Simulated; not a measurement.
## K2MoO4 (C2/m): V_K (site 2), q = 0

Aim: the structure, spin and electronic states of V_K (site 2) in K2MoO4 (C2/m) with charge 0. The model is a cell of 56 host atoms with 1 K taken out.

Method: plane-wave PAW DFT, PBEsol; relaxation and single points of a defect supercell.

**1. Set-up**

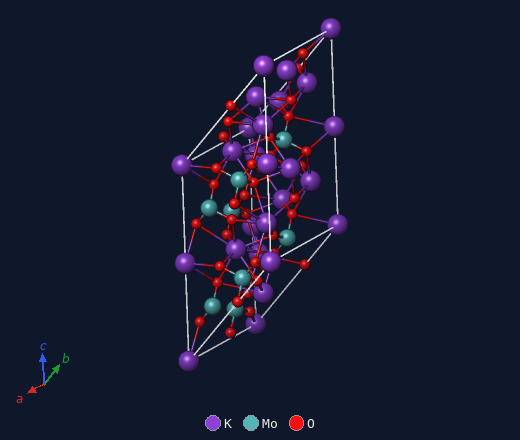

Start, viewed from a free direction; potassium purple, molybdenum teal, oxygen red. Bonds to atoms that aren't drawn are left out. Some periodic images of atoms are drawn too.

The cell holds 55 atoms: 15 K, 8 Mo and 32 O. Cell: a = 9.638 Å, b = 11.282 Å, c = 13.703 Å, α = 44.1°, β = 91.4°, γ = 81.4°. It derives from K2MoO4 (space group C2/m). Nearest the centre at fractional (0.138, 0.627, 0.362): O52 at 2.67 Å, O32 at 2.76 Å, O28 at 2.76 Å, O51 at 2.84 Å, O24 at 2.87 Å, O36 at 2.87 Å, O46 at 3.19 Å, O45 at 3.19 Å.

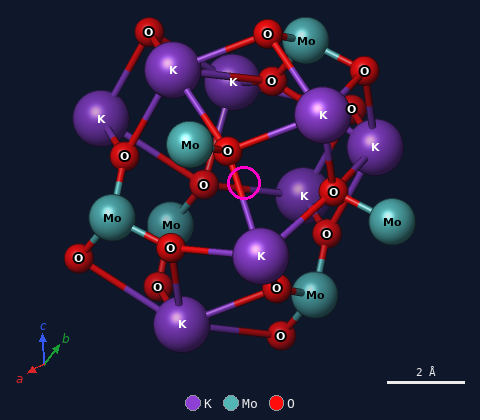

The atoms within 5 Å of the centre. A ring marks the centre wherever it is empty.

Screening for the image-charge correction: ε∞ = (2.71, 2.75, 2.72), ε0 = principal values (5.40, 6.49, 13.84), from a response run on this crystal (DFPT, PBEsol) at that run's own cell.

The cell's shortest repeat is 9.6 Å.

The total moment is held at 1 μB.

**2. Geometry, PBEsol**

Each atom starts 0.05 Å or so off its site in a random direction: a symmetric start keeps its symmetry, and would miss off-centre moves and Jahn–Teller distortions. Forces are taken at one point at (¼, ¼, ¼). The electron count is odd, so at least one spin is unpaired; this run locks the moment at 1 μB.

q0_M1.relax/input.yaml

```yaml
crystal:
  lattice:
    - [-3.24276049, 6.0559037, 6.76040207]
    - [9.04886798, 0.0, 6.73828767]
    - [12.29162847, 6.0559037, -0.0221144]
  atoms:
    - { symbol: K, position: [0.13761593, 0.62723073, 0.36238407] }
    - { symbol: K, position: [0.13761593, 0.62723073, 0.86238407] }
    - { symbol: K, position: [0.63761593, 0.12723073, 0.36238407] }
    - { symbol: K, position: [0.63761593, 0.12723073, 0.86238407] }
    - { symbol: K, position: [0.36238407, 0.87276927, 0.13761593] }
    - { symbol: K, position: [0.36238407, 0.87276927, 0.63761593] }
    - { symbol: K, position: [0.86238407, 0.37276927, 0.13761593] }
    - { symbol: K, position: [0.86238407, 0.37276927, 0.63761593] }
    - { symbol: K, position: [0.20372179, 0.04731594, 0.29627821] }
    - { symbol: K, position: [0.20372179, 0.04731594, 0.79627821] }
    - { symbol: K, position: [0.70372179, 0.54731594, 0.29627821] }
    - { symbol: K, position: [0.70372179, 0.54731594, 0.79627821] }
    - { symbol: K, position: [0.29627821, 0.45268406, 0.20372179] }
    - { symbol: K, position: [0.29627821, 0.45268406, 0.70372179] }
    - { symbol: K, position: [0.79627821, 0.95268406, 0.20372179] }
    - { symbol: K, position: [0.79627821, 0.95268406, 0.70372179] }
    - { symbol: Mo, position: [0.47504714, 0.29941831, 0.02495286] }
    - { symbol: Mo, position: [0.47504714, 0.29941831, 0.52495286] }
    - { symbol: Mo, position: [0.97504714, 0.79941831, 0.02495286] }
    - { symbol: Mo, position: [0.97504714, 0.79941831, 0.52495286] }
    - { symbol: Mo, position: [0.02495286, 0.20058169, 0.47504714] }
    - { symbol: Mo, position: [0.02495286, 0.20058169, 0.97504714] }
    - { symbol: Mo, position: [0.52495286, 0.70058169, 0.47504714] }
    - { symbol: Mo, position: [0.52495286, 0.70058169, 0.97504714] }
    - { symbol: O, position: [0.41436176, 0.51096924, 0.34694589] }
    - { symbol: O, position: [0.41436176, 0.51096924, 0.84694589] }
    - { symbol: O, position: [0.91436176, 0.01096924, 0.34694589] }
    - { symbol: O, position: [0.91436176, 0.01096924, 0.84694589] }
    - { symbol: O, position: [0.34694589, 0.72772311, 0.41436176] }
    - { symbol: O, position: [0.34694589, 0.72772311, 0.91436176] }
    - { symbol: O, position: [0.84694589, 0.22772311, 0.41436176] }
    - { symbol: O, position: [0.84694589, 0.22772311, 0.91436176] }
    - { symbol: O, position: [0.08563824, 0.98903076, 0.15305411] }
    - { symbol: O, position: [0.08563824, 0.98903076, 0.65305411] }
    - { symbol: O, position: [0.58563824, 0.48903076, 0.15305411] }
    - { symbol: O, position: [0.58563824, 0.48903076, 0.65305411] }
    - { symbol: O, position: [0.15305411, 0.77227689, 0.08563824] }
    - { symbol: O, position: [0.15305411, 0.77227689, 0.58563824] }
    - { symbol: O, position: [0.65305411, 0.27227689, 0.08563824] }
    - { symbol: O, position: [0.65305411, 0.27227689, 0.58563824] }
    - { symbol: O, position: [0.13656592, 0.22467252, 0.36343408] }
    - { symbol: O, position: [0.13656592, 0.22467252, 0.86343408] }
    - { symbol: O, position: [0.63656592, 0.72467252, 0.36343408] }
    - { symbol: O, position: [0.63656592, 0.72467252, 0.86343408] }
    - { symbol: O, position: [0.36343408, 0.27532748, 0.13656592] }
    - { symbol: O, position: [0.36343408, 0.27532748, 0.63656592] }
    - { symbol: O, position: [0.86343408, 0.77532748, 0.13656592] }
    - { symbol: O, position: [0.86343408, 0.77532748, 0.63656592] }
    - { symbol: O, position: [0.47534799, 0.14239928, 0.02465201] }
    - { symbol: O, position: [0.47534799, 0.14239928, 0.52465201] }
    - { symbol: O, position: [0.97534799, 0.64239928, 0.02465201] }
    - { symbol: O, position: [0.97534799, 0.64239928, 0.52465201] }
    - { symbol: O, position: [0.02465201, 0.35760072, 0.47534799] }
    - { symbol: O, position: [0.02465201, 0.35760072, 0.97534799] }
    - { symbol: O, position: [0.52465201, 0.85760072, 0.47534799] }
    - { symbol: O, position: [0.52465201, 0.85760072, 0.97534799] }
  supercell: [1, 1, 1]
  defects: [{ vacancy: 0 }]
basis:
  ecutwfc: 420
  xc_grid: 2
hamiltonian:
  xc: pbesol
kpoints:
  mp_grid: { grid: [1, 1, 1], shift: [0.25, 0.25, 0.25] }
magnetization:
  spin_polarized: true
  initial_magnetization: 1
  spin_locking: { lock_magnetization: hard }
scf:
  occupations: { method: fixed }
  max_iter: 60
output:
  forces: true
  charged_corrections:
    epsilon: [2.71, 2.75, 2.72]
    static_epsilon: [[6.43, 0.0, -0.24], [0.0, 13.84, 0.0], [-0.24, 0.0, 5.46]]
relax:
  f_tol: 0.02
  max_steps: 80
  random_displacement: { amplitude: 0.05, seed: 1434 }
checkpoint:
  write: "../q0_M1.relax.run"
  compress: false
  write_wavefunctions: true
  write_every: 100000
```

Launch:

```sh
$ dft run input.yaml --threads 4 --pin off --max-ram 7536MiB --backend cpu --events-out ev --progress --plain --runs-dir out
```

Numbers of over 12 decimals in the logs are rounded to 6 here.

Output:

```text
[... repeated set-up lines and file paths are left out, and long positions are rounded to six places ...]
Engine: dft, aarch64-unknown-linux-gnu
Pseudopotentials: kind: paw
Pseudopotential: K, paw, valence charge 9, recommended cutoff 420 eV (normal), K.paw
Pseudopotential: Mo, paw, valence charge 14, recommended cutoff 420 eV (normal), Mo.paw
Pseudopotential: O, paw, valence charge 6, recommended cutoff 420 eV (normal), O.paw
Functional definition: PBEsol
  exchange = pbesol_x
  correlation = pbesol_c
Crystal: 55 atoms, lattice volume = 1005.578 Å³
Basis set: ecut = 420 eV, 19613 PW (Γ), exchange–correlation on 144×160×192 points (8 copies of the dense FFT grid, shifted against one another)
Bands: 275, of which v1, the nominal top of the filled ones, is band 220 counted from 1 (219 counted from 0)
Symmetry: 1 space group operations
k-points: 1
Non-local potential: K, projectors of the file, l = 0: 3, l = 1: 2, l = 2: 2
Non-local potential: Mo, projectors of the file, l = 0: 3, l = 1: 2, l = 2: 2, l = 3: 1
Non-local potential: O, projectors of the file, l = 0: 2, l = 1: 2, l = 2: 1
PAW form: soft (Blöchl's): semilocal exchange-correlation on the pseudo side does not see the compensation charge
PAW frozen core: K, regenerated for the run's functional, and the local potential with it (the file was generated under x = pbe(κ = 0.804, μ = 0.219515), c = pbe(β = 0.066725))
PAW frozen core: Mo, regenerated for the run's functional, and the local potential with it (the file was generated under x = pbe(κ = 0.804, μ = 0.219515), c = pbe(β = 0.066725))
PAW frozen core: O, regenerated for the run's functional, and the local potential with it (the file was generated under x = pbe(κ = 0.804, μ = 0.219515), c = pbe(β = 0.066725))
PAW one-centre angular grid: K, 110 points (default); XC on 64 Gauss nodes
PAW one-centre angular grid: Mo, 590 points (default); XC on 64 Gauss nodes
PAW one-centre angular grid: O, 110 points (default); XC on 64 Gauss nodes
Initial density: superposition of atomic densities (chi_scale 0.1, normalization cell, long waves kept (reshape's long-wave potential 0.37 eV rms))
Starting moments: Σ|m| = 1 μB on 55 of 55 sites
Initial wavefunctions: pseudopotential atomic-orbital guess
Functional: x = pbesol(κ = 0.804, μ = 0.123457), c = pbesol(β = 0.046)
SCF iter   1: F=—  HF=-79937.570998 eV  |F-HF|=—  |Δ(HF+E_count)|=         —  Δρ=4.25e-2 (↑4.09e-2 ↓4.25e-2)  dr2=1.46e2  dr2_m=3.07e-1  M=1.000 μB ∫|m|=1.079 μB  β_m=0.30  ethr=3.10e-3  ⟨swp⟩=6.0  Hψ=1638  notcnv=0  defer=102
preconditioner: auto → Resta (q_TF=auto, 2.376 Å⁻¹)  ε∞=3.4  [insulator: Δε(μ)=0.120 eV  Ē_g=14.007 eV  n_scr=232 (ndim 8)  ℏωp=21.7 eV  f_vac=0.022  ε∞_Penn≈3.4]
spin=Collinear: Resta preconditioning applied to the charge; magnetization (m = ρ↑ − ρ↓) channel mixes plain (no charge-response kernel on spin).
SCF iter   2: F=—  HF=-79908.965962 eV  |F-HF|=—  |Δ(HF+E_count)|=    2.86e1  Δρ=2.63e-2 (↑2.20e-2 ↓2.63e-2)  dr2=3.65e1  dr2_m=3.70e-1  M=1.000 μB ∫|m|=1.127 μB  β_m=0.39  ethr=3.10e-3  ⟨swp⟩=3.5  Hψ=1042  notcnv=0  defer=101
SCF iter   3: F=—  HF=-79901.724508 eV  |F-HF|=—  |Δ(HF+E_count)|=    7.24e0  Δρ=2.18e-2 (↑1.34e-2 ↓2.18e-2)  dr2=1.53e1  dr2_m=3.61e-1  M=1.000 μB ∫|m|=1.192 μB  β_m=0.38  ethr=3.10e-3  ⟨swp⟩=4.5  Hψ=1164  notcnv=0  defer=106
SCF iter   4: F=—  HF=-79899.305109 eV  |F-HF|=—  |Δ(HF+E_count)|=    2.42e0  Δρ=1.65e-2 (↑7.26e-3 ↓1.65e-2)  dr2=6.50e0  dr2_m=4.44e-1  M=1.000 μB ∫|m|=1.236 μB  β_m=0.43  ethr=3.10e-3  ⟨swp⟩=3.0  Hψ=936  notcnv=0  defer=99
SCF iter   5: F=—  HF=-79899.153980 eV  |F-HF|=—  |Δ(HF+E_count)|=   1.51e-1  Δρ=1.53e-2 (↑7.21e-3 ↓1.53e-2)  dr2=6.05e0  dr2_m=3.52e-1  M=1.000 μB ∫|m|=1.240 μB  β_m=0.38  ethr=1.48e-3  ⟨swp⟩=3.5  Hψ=962  notcnv=0  defer=100
SCF iter   6: F=—  HF=-79898.837183 eV  |F-HF|=—  |Δ(HF+E_count)|=   3.17e-1  Δρ=1.73e-2 (↑3.75e-3 ↓1.73e-2)  dr2=5.70e0  dr2_m=5.43e-1  M=1.000 μB ∫|m|=1.273 μB  β_m=0.36  ethr=1.38e-3  ⟨swp⟩=2.5  Hψ=588  notcnv=0  defer=102
SCF iter   7: F=—  HF=-79898.533258 eV  |F-HF|=—  |Δ(HF+E_count)|=   3.04e-1  Δρ=8.28e-3 (↑2.69e-3 ↓8.28e-3)  dr2=1.45e0  dr2_m=1.28e-1  M=1.000 μB ∫|m|=1.258 μB  β_m=0.35  ethr=1.30e-3  ⟨swp⟩=3.0  Hψ=585  notcnv=0  defer=104
SCF iter   8: F=—  HF=-79898.487911 eV  |F-HF|=—  |Δ(HF+E_count)|=   4.53e-2  Δρ=9.35e-3 (↑2.25e-3 ↓9.35e-3)  dr2=1.58e0  dr2_m=1.82e-1  M=1.000 μB ∫|m|=1.268 μB  β_m=0.38  ethr=3.29e-4  ⟨swp⟩=2.0  Hψ=530  notcnv=0  defer=105
SCF iter   9: F=—  HF=-79898.462067 eV  |F-HF|=—  |Δ(HF+E_count)|=   2.58e-2  Δρ=8.44e-3 (↑1.61e-3 ↓8.44e-3)  dr2=1.32e0  dr2_m=1.51e-1  M=1.000 μB ∫|m|=1.261 μB  β_m=0.36  ethr=3.29e-4  ⟨swp⟩=2.5  Hψ=456  notcnv=0  defer=106
SCF iter  10: F=—  HF=-79898.440040 eV  |F-HF|=—  |Δ(HF+E_count)|=   2.20e-2  Δρ=8.32e-3 (↑8.35e-4 ↓8.32e-3)  dr2=1.18e0  dr2_m=1.55e-1  M=1.000 μB ∫|m|=1.276 μB  β_m=0.30  ethr=3.00e-4  ⟨swp⟩=1.5  Hψ=589  notcnv=0  defer=107
SCF iter  11: F=—  HF=-79898.471617 eV  |F-HF|=—  |Δ(HF+E_count)|=   3.16e-2  Δρ=1.00e-2 (↑9.21e-4 ↓1.00e-2)  dr2=1.74e0  dr2_m=2.21e-1  M=1.000 μB ∫|m|=1.289 μB  β_m=0.27  ethr=2.70e-4  ⟨swp⟩=1.0  Hψ=448  notcnv=0  defer=104
SCF iter  12: F=—  HF=-79898.440207 eV  |F-HF|=—  |Δ(HF+E_count)|=   3.14e-2  Δρ=4.25e-3 (↑6.49e-4 ↓4.25e-3)  dr2=3.19e-1  dr2_m=4.08e-2  M=1.000 μB ∫|m|=1.245 μB  β_m=0.26  ethr=2.70e-4  ⟨swp⟩=1.0  Hψ=448  notcnv=0  defer=103
SCF iter  13: F=—  HF=-79898.435835 eV  |F-HF|=—  |Δ(HF+E_count)|=   4.37e-3  Δρ=3.29e-3 (↑4.93e-4 ↓3.29e-3)  dr2=1.95e-1  dr2_m=2.45e-2  M=1.000 μB ∫|m|=1.242 μB  β_m=0.35  ethr=7.26e-5  ⟨swp⟩=1.5  Hψ=449  notcnv=0  defer=106
SCF iter  14: F=—  HF=-79898.445075 eV  |F-HF|=—  |Δ(HF+E_count)|=   9.24e-3  Δρ=7.00e-3 (↑3.15e-4 ↓7.00e-3)  dr2=8.41e-1  dr2_m=1.11e-1  M=1.000 μB ∫|m|=1.273 μB  β_m=0.31  ethr=4.45e-5  ⟨swp⟩=2.0  Hψ=451  notcnv=0  defer=106  recentre
SCF iter  15: F=—  HF=-79898.438858 eV  |F-HF|=—  |Δ(HF+E_count)|=   6.22e-3  Δρ=2.47e-3 (↑2.42e-4 ↓2.47e-3)  dr2=1.04e-1  dr2_m=1.36e-2  M=1.000 μB ∫|m|=1.242 μB  β_m=0.29  ethr=4.45e-5  ⟨swp⟩=1.0  Hψ=448  notcnv=0  defer=104
SCF iter  16: F=—  HF=-79898.439297 eV  |F-HF|=—  |Δ(HF+E_count)|=   4.39e-4  Δρ=2.91e-3 (↑2.19e-4 ↓2.91e-3)  dr2=1.50e-1  dr2_m=1.93e-2  M=1.000 μB ∫|m|=1.247 μB  β_m=0.23  ethr=2.37e-5  ⟨swp⟩=1.5  Hψ=518  notcnv=0  defer=105
SCF iter  17: F=—  HF=-79898.442606 eV  |F-HF|=—  |Δ(HF+E_count)|=   3.31e-3  Δρ=3.69e-3 (↑2.71e-4 ↓3.69e-3)  dr2=2.44e-1  dr2_m=3.02e-2  M=1.000 μB ∫|m|=1.258 μB  β_m=0.16  ethr=2.37e-5  ⟨swp⟩=1.0  Hψ=448  notcnv=0  defer=103
[...]
[... the SCF cycles and remarks between the steps are left out from here to the last step ...]
relax step   2: F+E_penalty+E_count = -79899.81691618 eV  Δ(F+E_penalty+E_count) = -1.378e0 eV  max|allowed force component| = 8.599e-1 eV/Å  Δτ_max = 0.1949 Å  (20 SCF iters, dr2 threshold 1.00e-4 eV, accepted)
relax step   3: F+E_penalty+E_count = -79900.01699120 eV  Δ(F+E_penalty+E_count) = -2.001e-1 eV  max|allowed force component| = 4.681e-1 eV/Å  Δτ_max = 0.2000 Å  (18 SCF iters, dr2 threshold 4.62e-5 eV, accepted)
relax step   4: F+E_penalty+E_count = -79900.07173771 eV  Δ(F+E_penalty+E_count) = -5.475e-2 eV  max|allowed force component| = 8.675e-2 eV/Å  Δτ_max = 0.1089 Å  (18 SCF iters, dr2 threshold 1.37e-5 eV, accepted)
relax step   5: F+E_penalty+E_count = -79900.07934045 eV  Δ(F+E_penalty+E_count) = -7.603e-3 eV  max|allowed force component| = 1.027e-1 eV/Å  Δτ_max = 0.1072 Å  (22 SCF iters, dr2 threshold 4.70e-7 eV, accepted)
relax step   6: F+E_penalty+E_count = -79900.08158868 eV  Δ(F+E_penalty+E_count) = -2.248e-3 eV  max|allowed force component| = 4.292e-2 eV/Å  Δτ_max = 0.0491 Å  (20 SCF iters, dr2 threshold 6.59e-7 eV, accepted)
relax step   7: F+E_penalty+E_count = -79900.08211892 eV  Δ(F+E_penalty+E_count) = -5.302e-4 eV  max|allowed force component| = 3.350e-2 eV/Å  Δτ_max = 0.0588 Å  (18 SCF iters, accepted)
relax step   8: F+E_penalty+E_count = -79900.08258060 eV  Δ(F+E_penalty+E_count) = -4.617e-4 eV  max|allowed force component| = 3.263e-2 eV/Å  Δτ_max = 0.0316 Å  (17 SCF iters, accepted)
relax step   9: F+E_penalty+E_count = -79900.08286834 eV  Δ(F+E_penalty+E_count) = -2.877e-4 eV  max|allowed force component| = 4.756e-3 eV/Å  Δτ_max = 0.0119 Å  (14 SCF iters, dr2 threshold 6.48e-7 eV, accepted)
iter 1 solved again at ethr=5.10e-12 eV; its pass at ethr=3.10e-3 eV (dr2=2.24e-8 eV) is discarded
SCF iter   1: F=—  HF=-79900.082868 eV  |F-HF|=—  |Δ(HF+E_count)|=         —  Δρ=1.04e-6 (↑4.62e-7 ↓1.04e-6)  dr2=2.19e-8  dr2_m=1.96e-9  M=1.000 μB ∫|m|=1.250 μB  β_m=0.30  ethr=5.10e-12  ⟨swp⟩=1.0  Hψ=1342  notcnv=0  defer=85
iter 2 did not close the SCF: its close was put off for a magnetic moment that had not settled (scf_convergence_deferred on its scf_iter line)
SCF iter   2: F=-79900.082868 eV  HF=-79900.082868 eV  |F-HF|=7.19e-8  |Δ(HF+E_count)|=   6.14e-9  Δρ=2.17e-6 (↑3.91e-7 ↓2.17e-6)  dr2=9.31e-8  dr2_m=9.25e-9  M=1.000 μB ∫|m|=1.250 μB  β_m=0.22  ethr=4.99e-12  ⟨swp⟩=2.0  Hψ=899  notcnv=0  recentre
iter 3 did not close the SCF: its close was put off for a magnetic moment that had not settled (scf_convergence_deferred on its scf_iter line)
SCF iter   3: F=-79900.082868 eV  HF=-79900.082868 eV  |F-HF|=1.25e-8  |Δ(HF+E_count)|=   1.92e-9  Δρ=1.16e-6 (↑3.34e-7 ↓1.16e-6)  dr2=2.69e-8  dr2_m=2.83e-9  M=1.000 μB ∫|m|=1.250 μB  β_m=0.19  ethr=4.99e-12  ⟨swp⟩=1.0  Hψ=1023  notcnv=0
iter 4 did not close the SCF: its close was put off for a magnetic moment that had not settled (scf_convergence_deferred on its scf_iter line)
SCF iter   4: F=-79900.082868 eV  HF=-79900.082868 eV  |F-HF|=2.34e-9  |Δ(HF+E_count)|=   1.69e-9  Δρ=5.59e-7 (↑2.76e-7 ↓5.59e-7)  dr2=7.36e-9  dr2_m=5.32e-10  M=1.000 μB ∫|m|=1.250 μB  β_m=0.19  ethr=4.99e-12  ⟨swp⟩=1.0  Hψ=1023  notcnv=0
SCF iter   5: F=-79900.082868 eV  HF=-79900.082868 eV  |F-HF|=1.43e-9  |Δ(HF+E_count)|=   5.21e-9  Δρ=1.35e-7 (↑9.66e-8 ↓1.35e-7)  dr2=9.13e-10  dr2_m=2.10e-11  M=1.000 μB ∫|m|=1.250 μB  ethr=1.68e-12  ⟨swp⟩=1.0  Hψ=1165  notcnv=0
SCF 10 converged in 5 iterations: F = -79900.082868 eV  dr2 = 9.13e-10
relax step  10: F+E_penalty+E_count = -79900.08286836 eV  Δ(F+E_penalty+E_count) = -1.452e-8 eV  max|allowed force component| = 4.773e-3 eV/Å  Δτ_max = 0.0000 Å  (5 SCF iters, accepted)
NSCF: frozen V_eff on 1 k-points
the band table was solved once a step of the walk had ended and its energy, with any forces and stress, was formed, with the checks that follow a solve (2302 applications of the Hamiltonian). They found nothing against the state; [...]
SCF converged after 5 iterations
Magnetization: 1.0000 μB (220.0000 up, 219.0000 down)
Absolute magnetization: 1.2500 μB (∫|ρ↑−ρ↓|, with the PAW one-centre terms)
Spin contamination: 0.0013 ħ² per cell (⟨S²⟩ above its minimum at these occupations)
Per-site moments (μB) at R_I (Å): [(-0.000239086, 1.086312), (-4.1107590075093095e-5, 1.086614), (-0.000303501, 1.102182), [... 52 left out ...]
Free energy (F): -79900.082868 eV
Harris-Foulkes:  -79900.082868 eV  (|F-HF|=1.43e-9)
Internal energy: -79900.082868 eV  (E = F + TS)
E sigma→0 (E₀):  -79900.082868 eV
Fermi energy:    3.085029 (↑ 3.013485, ↓ 3.085029) eV
--- Per-component energies (eV) ---
  E_band       = -4297.996867
  E_kinetic    = 12886.620304
  E_local      = -37086.170897  (includes V_loc(G=0)·N_el)
  E_nonlocal   = 2891.465737
  E_hartree    = 13492.442570
  E_xc         = -5775.535477
  E_vxc        = -7249.030673  (∫ρ·V_xc dr)
  E_paw        = -41436.846421  (= ΣΔE_a)
  E_vpaw       = -2725.844873  (= ΣTr[D̂ρ^β])
  E_aug_tail   = 0.078388  (compensation charges beyond the density's cutoff)
  E_ewald      = -24876.558957
  E_core_change = 4.421885  (= ΣΔE_core)
  E_smearing   = -0.000000  (= −TS)
  E_closure    = 0.000000  (closes the sum)
  Σ components = -79900.082868   (vs F -79900.082868, Δ=0.00e0)
--- Forces (eV/Å), atoms counted from 1 ---
  atom   1  K     -0.00081452    -0.00006542    -0.00002117
  atom   2  K      0.00041772    -0.00044793    -0.00015152
  [... 1 atom left out ...]
  atom   4  K     -0.00044118    -0.00011547     0.00062389
  [... 13 atoms left out ...]
  atom  18  Mo    -0.00255780    -0.00079386     0.00005931
  [... 5 atoms left out ...]
  atom  24  O     -0.00080177    -0.00001156     0.00048477
  [... 3 atoms left out ...]
  atom  28  O      0.00024557    -0.00049558    -0.00071007
  [... 3 atoms left out ...]
  atom  32  O     -0.00020576     0.00067245     0.00031483
  [... 3 atoms left out ...]
  atom  36  O      0.00030533     0.00141147     0.00055405
  [... 8 atoms left out ...]
  atom  45  O     -0.00141090     0.00017716     0.00034544
  atom  46  O      0.00030670    -0.00011326     0.00044591
  [... 4 atoms left out ...]
  atom  51  O     -0.00123854    -0.00089682    -0.00091463
  atom  52  O      0.00114600     0.00142055     0.00094780
  [... 3 atoms left out ...]
  max |Σ_I F_I| component: 1.44e-5 eV/Å
--- Band table (eV) ---
  k-point 0 ↑: bands = ["-56.9899", "-56.9690", "-56.9585", "-56.9447", [... 267 left out ...] "11.5789", "11.6892", "11.7330", "11.8401"]
  k-point 0 ↓: bands = ["-56.9947", "-56.9784", "-56.9696", "-56.9538", [... 267 left out ...] "11.5853", "11.6967", "11.7387", "11.8479"]
--- Relaxed structure (10 steps of the walk, 10 accepted, 0 SCFs on fresh bases) ---
  F+E_penalty+E_count = -79900.08286836 eV   max|allowed force component| = 4.773e-3 eV/Å
  atoms:
    - { symbol: K, position: [0.138952, 0.624867, 0.865168] }
    - { symbol: K, position: [0.636156, 0.129810, 0.360113] }
    [... 1 atom left out ...]
    - { symbol: K, position: [0.340072, 0.851781, 0.160275] }
    [... 13 atoms left out ...]
    - { symbol: Mo, position: [0.971045, 0.805032, 0.016996] }
    [... 5 atoms left out ...]
    - { symbol: O, position: [0.424423, 0.505485, 0.350492] }
    [... 3 atoms left out ...]
    - { symbol: O, position: [0.361111, 0.744757, 0.411393] }
    [... 3 atoms left out ...]
    - { symbol: O, position: [0.088577, 1.013905, 0.140937] }
    [... 3 atoms left out ...]
    - { symbol: O, position: [0.148221, 0.780622, 0.075720] }
    [... 8 atoms left out ...]
    - { symbol: O, position: [0.378996, 0.259823, 0.648015] }
    - { symbol: O, position: [0.849980, 0.790896, 0.118477] }
    [... 4 atoms left out ...]
    - { symbol: O, position: [0.962725, 0.641426, 0.540245] }
    - { symbol: O, position: [0.027366, 0.347228, 0.481330] }
    [... 3 atoms left out ...]
```

Elapsed: 8.1 min, on 4 threads of Arm Neoverse V1, shared host; peak memory 3.2 GiB.

(Part 1 of 2 ends here.)

[Logs are printed without paths, hosts, clocks, repeated set-up lines and the standing remarks that a program may print on its own settings, such as how far it seeks lower states.]

[Hosts, paths, dates, database ids (printed as entryN), source tags and the programs' standing remarks are cut or masked in the printed files.]

[A defect's name tells the site on which it was built; relaxed atoms can leave that site.]

[For some hosts the program warned that the k-mesh of the response run may be too coarse for force constants and the static dielectric constant; such warnings are not shown here.]
